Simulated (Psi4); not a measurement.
# BLYP/aug-cc-pVTZ run of H2O (water)

What is the vertical electron affinity of H2O (water) at BLYP/aug-cc-pVTZ? 

The results are computed with Psi4 1.11.

1 further run of the same task is left out (it didn't finish).

**The experiment to reproduce.**

NIST CCCBDB quotes, for the gas: dipole moment 1.85 D.

The results are compared with them further down.

### Step 1. The molecule

H2O has 3 atoms, charge 0, and is taken as a singlet. SMILES: `O`. Geometry: relaxed at PBE0-D4/def2-TZVP.

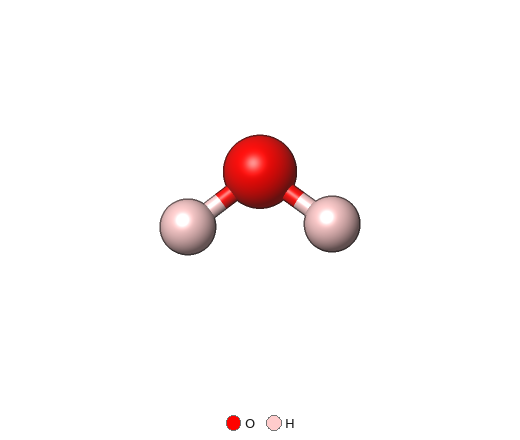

The structure, seen from a chosen angle (oxygen red, hydrogen pink).

### Step 2. The energy at BLYP/aug-cc-pVTZ

Input file h2o.xyz:

```xyz
3
H2O
O     -0.302700     0.200200    -0.140600
H      0.466500     0.548400     0.315300
H     -0.163800    -0.748600    -0.174700
```

Input file run.py:

```python
import numpy as np
from ase.calculators.psi4 import Psi4
from ase.io import read

atoms = read('h2o.xyz')
calc = Psi4(atoms=atoms, method='blyp', basis='aug-cc-pVTZ', memory='1600MB', num_threads=1, charge=0, multiplicity=1, label='psi4-calc')
calc.psi4.set_options({'puream': True, 'e_convergence': 1e-09, 'd_convergence': 1e-08, 'scf_type': 'pk', 'dft_radial_points': 99, 'dft_spherical_points': 590})
atoms.calc = calc

print(f'energy: {atoms.get_potential_energy():.6f} eV')
```

The run is started by

```bash
$ python run.py
```

psi4-calc.dat:

```text
[...]
  Running in c1 symmetry.
[...]
  Nuclear repulsion =    9.171300754468179
[...]
  Multiplicity = 1
[...]
  Nalpha       = 5
  Nbeta        = 5
[...]
    Number of basis functions: 92
[...]
   @RKS iter   1:   -76.20412667503476   -9.13445e-02   9.25713e-03 ADIIS/DIIS
[...]
   @RKS iter   9:   -76.44905095281395   -1.20650e-11   2.28810e-09 DIIS
[...]
    Orbital Energies [Eh]
    ---------------------
    Doubly Occupied:
       1A    -18.785149     2A     -0.926585     3A     -0.483380
       4A     -0.339767     5A     -0.264823
[...]
  @RKS Final Energy:   -76.44905095281395
   => Energetics <=
    Nuclear Repulsion Energy =              9.1713007544681791
    One-Electron Energy =                -122.9549119066596603
    Two-Electron Energy =                  46.6402972590813008
    DFT Exchange-Correlation Energy =      -9.3057370597037643
    Empirical Dispersion Energy =           0.0000000000000000
    VV10 Nonlocal Energy =                  0.0000000000000000
    Total Energy =                        -76.4490509528139484
[...]
 Multipole Moments:
 ------------------------------------------------------------------------------------
     Multipole            Electronic (a.u.)      Nuclear  (a.u.)        Total (a.u.)
 ------------------------------------------------------------------------------------
 L = 1.  Multiply by 2.5417464519 to convert [e a0] to [Debye]
 Dipole X            :         -0.2077654            0.7557969            0.5480316
 Dipole Y            :          0.1374026           -0.4998697           -0.3624670
 Dipole Z            :         -0.0965052            0.3510573            0.2545521
 Magnitude           :                                                    0.7046401
[...]
```

The script printed:

```text
energy: -2080.284637 eV
```

It took 5.1 s on 1 thread of Intel Xeon 6975P-C (Granite Rapids), shared host; peak memory 0.84 GiB.

### Step 3. The doublet anion: energy and forces at UBLYP/aug-cc-pVTZ

Input file input.inp:

```
memory 1600 mb

molecule geom {
  -1 2
  O
  H 1 r2
  H 1 r3 2 a3

  r2 = 0.959561
  r3 = 0.959519
  a3 = 105.05009
  units angstrom
  symmetry c1
  no_reorient
  no_com
}

set basis aug-cc-pVTZ
set reference uks
set puream true
set e_convergence 1e-09
set d_convergence 1e-08
set scf_type pk
set dft_radial_points 99
set dft_spherical_points 590
set maxiter 100

energy_value, wavefunction = gradient('blyp', return_wfn=True)
oeprop(wavefunction, 'QUADRUPOLE', 'WIBERG_LOWDIN_INDICES', 'LOWDIN_CHARGES', title='BLYP')
print_variables()
```

The run is started by

```bash
$ psi4 input.inp input.out -n 1
```

input.out, shortened:

```text
[...]
  Running in c1 symmetry.
[...]
  Nuclear repulsion =    9.171301060888933
[...]
  Multiplicity = 2
[...]
  Nalpha       = 6
  Nbeta        = 5
[...]
    Number of basis functions: 92
[...]
   @UKS iter   1:   -76.06474781762554    4.80344e-02   1.03037e-02 ADIIS/DIIS
[...]
   @UKS iter  11:   -76.42996940443945   -3.40634e-11   5.12280e-09 DIIS
[...]
   @S^2 Observed:                7.500469209E-01
[...]
  @UKS Final Energy:   -76.42996940443945
   => Energetics <=
    Nuclear Repulsion Energy =              9.1713010608889327
    One-Electron Energy =                -124.6942394462131176
    Two-Electron Energy =                  48.4853690378851638
    DFT Exchange-Correlation Energy =      -9.3924000570004313
    Empirical Dispersion Energy =           0.0000000000000000
    VV10 Nonlocal Energy =                  0.0000000000000000
    Total Energy =                        -76.4299694044394471
[...]
  -Total Gradient:
     Atom            X                  Y                   Z
    ------   -----------------  -----------------  -----------------
       1       -0.021440381128    -0.016396074033     0.000000000000
       2        0.001355916698     0.020395810670    -0.000000000000
       3        0.020087781089    -0.003997192629    -0.000000000000
[...]
 Multipole Moments:
 ------------------------------------------------------------------------------------
     Multipole            Electronic (a.u.)      Nuclear  (a.u.)        Total (a.u.)
 ------------------------------------------------------------------------------------
 L = 1.  Multiply by 2.5417464519 to convert [e a0] to [Debye]
 Dipole X            :          1.3458998           -0.7711998            0.5747000
 Dipole Y            :          1.0319789           -0.5912620            0.4407170
 Dipole Z            :         -0.0000000            0.0000000           -0.0000000
 Magnitude           :                                                    0.7242317
 L = 2.  Multiply by 1.3450342976 to convert [e a0^2] to [Debye ang]
 Quadrupole XX       :        -23.0565323            2.8189796          -20.2375527
 Quadrupole XY       :          0.9024681           -1.0139113           -0.1114432
[...]
```

Run time: 11 s. Hardware: 1 thread of Intel Xeon 6975P-C (Granite Rapids), shared host; peak memory 0.82 GiB.

### Step 4. Summary of results

At BLYP/aug-cc-pVTZ:

| quantity | value |
| --- | --- |
| singlet H2O: total energy | -76.44905 Eh |
| singlet H2O: dipole moment | 1.79 D |
| singlet H2O: HOMO energy | -7.21 eV |
| singlet H2O: LUMO energy | -1.06 eV |
| singlet H2O: HOMO–LUMO gap | 6.15 eV |
| doublet anion: total energy | -76.42997 Eh |
| doublet anion: HOMO energy (highest over α and β) | 2.07 eV |
| doublet anion: LUMO energy (lowest over α and β) | 2.62 eV |
| doublet anion: ⟨S²⟩ | 0.750 |
| doublet anion: largest force on an atom | 1.388 eV/Å |
| vertical electron affinity (to the doublet anion) | -0.519 eV |

What this shows: The anion lies 0.52 eV (12.0 kcal/mol) above the neutral: the electron isn't bound at this level, and such a value depends on the basis. At BLYP/aug-cc-pVTZ: The measured dipole moment is 1.85 D (NIST CCCBDB); the computed value is 0.06 D (3 %) too low. The HOMO (doublet anion) lies at positive energy, 2.07 eV, as semi-local functionals often give for anions; only total energies tell whether the electron is bound.
